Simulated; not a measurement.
# Phonon dispersion of Cu

Copper (Cu) in the cubic space group Fm3̄m, with a = 3.518 Å. The plot shows phonons computed with LDA by linear response on a 4 × 4 × 4 mesh of wavevectors (a plane-wave cutoff of 420 eV and 20 × 20 × 20 k-points), at the computed lattice constants. The density of states beside it is slightly smoothed.

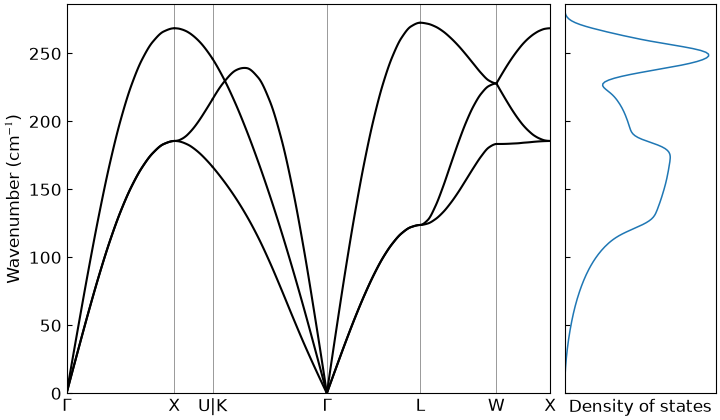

One atom in the primitive cell leaves just the three acoustic branches. The top of the dispersion is 273 cm⁻¹, reached at L. Half of the modes lie below 176 cm⁻¹, and the density of states is highest near 248 cm⁻¹. Along Γ–X, for example, the two lowest branches coincide: they are the transverse acoustic pair, which reaches 186 cm⁻¹ at X. The slopes of the acoustic branches next to Γ give speeds of sound towards X of 3.1 km/s for the two transverse waves and 4.8 km/s for the longitudinal one.

Cost of the run (DFPT phonons, LDA, Cu, 1 atom, k-mesh 20×20×20, cutoff 420 eV, q-mesh 4×4×4): 92 s of wall time on 8 threads of Arm Neoverse V1, shared host.
